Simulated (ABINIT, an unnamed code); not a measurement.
## KBr: heat capacity C_V against temperature, fitted and tested on a withheld row

System: KBr, 1 K and 1 Br in the cell, space group Fm-3m. Cell as run: a = 4.504, b = 4.504, c = 4.504 Å, angles 60.0, 60.0, 60.0°, 2 atoms.

Method: DFT LDA, scalar-relativistic, plane waves, PseudoDojo norm-conserving pseudopotentials (ABINIT 10.8.3). Settings shared by all rows: cutoff 32 Ha, 6×6×6 k-mesh, nonlocal form spherical harmonics, fixed occupations, 2×2×2 q-mesh, DOS mesh 12×12×12. Electron-phonon coupling alone, on the mass shell and without the expansion of the lattice, changes the 4.33 eV Kohn-Sham gap of KBr (Fm-3m) by -87 meV at 0 K and by -314 meV at 300 K, in the last sum; the other sums gave -18, -52 and -63 meV at 0 K, so the value is not converged. These are harmonic frequencies at zero temperature: anharmonic shifts and linewidths and thermal expansion are left out. The cutoff lies under the value recommended for these files.

Harmonic thermodynamic functions per atom, summed over the density of states scaled to three modes an atom; melting is ignored.

The table, with one value held back:

```csv
temperature (K),heat capacity C_V (J/mol-atom/K)
0,0.00
50,13.54
100,20.82
200,23.79
300,24.42
400,24.64
500,?
600,24.81
700,24.84
800,24.87
900,24.88
1000,24.90
```

Choose a law, fit it, and give the withheld heat capacity C_V (temperature = 500 K).

**Law.** At high temperature the harmonic heat capacity approaches 3R as C_V = 3R (1 − Θ²/20T² + b/T⁴), a parabola in 1/T², with Θ the second-moment Debye temperature. Only rows above 0.85 × 3R are used. In symbols, C_V = c0 + c1 w + c2 w², w = 10⁴/T², with heat capacity C_V in J/mol-atom/K.

**Fit.** Least squares on 8 rows gives c0 = 24.9428, c1 = -4.8346 and c2 = 0.90032.

```csv
temperature (K),w,computed,fit,computed − fit
200,0.25,23.79,23.790,0.000
300,0.11111,24.42,24.417,0.003
400,0.0625,24.64,24.644,-0.004
600,0.027778,24.81,24.809,0.001
700,0.020408,24.84,24.845,-0.005
800,0.015625,24.87,24.867,0.003
900,0.012346,24.88,24.883,-0.003
1000,0.01,24.90,24.895,0.005
```

The intercept, 24.94, stands against 3R = 24.94 J/(mol K). From the linear term, Θ = √(−20 × 10⁴ c1 / c0) = 197 K.

**Prediction.** At temperature = 500 K, w = 0.04, so the law predicts 24.751 J/mol-atom/K. The computed value is 24.75 J/mol-atom/K, within one unit of its last digit of the prediction. The row lies between fitted rows, so this is an interpolation. The miss is of the size of the rounding of the printed values.

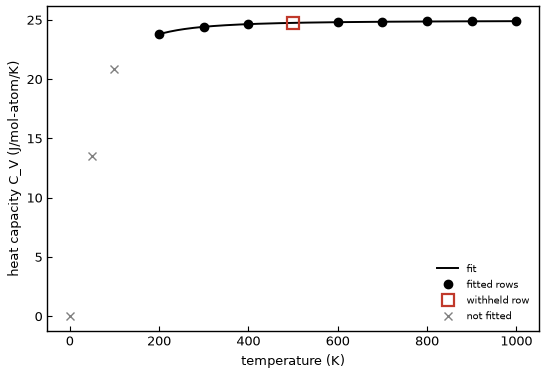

The rows, the fitted law and the withheld row.

Measured cost of this study's runs, whether or not they are used above (ABINIT, LDA, KBr, 2 atoms, k-mesh 6×6×6, cutoff 32 Ha), on shared hosts:

| run | q-mesh | hardware | wall time |
| --- | --- | --- | --- |
| single point | – | 4 MPI ranks of Arm Neoverse V2 | 7.1 s |
| phonons by linear response | 2×2×2 | 4 MPI ranks of Arm Neoverse V2 | 5 min |
| phonon density of states | 2×2×2 | 1 thread of Arm Neoverse V2 | 1.1 s |

Each time is that of one step. Some steps read the files of earlier runs, which need not all be listed here.

[Host names and launcher messages were left out of these logs when they were recorded.]

[Logs are printed without paths, hosts, clocks, repeated set-up lines and the standing remarks that a program may print on its own settings, such as how far it seeks lower states.]

[Hosts, paths, dates, database ids (printed as entryN), source tags and the programs' standing remarks are cut or masked in the printed files.]
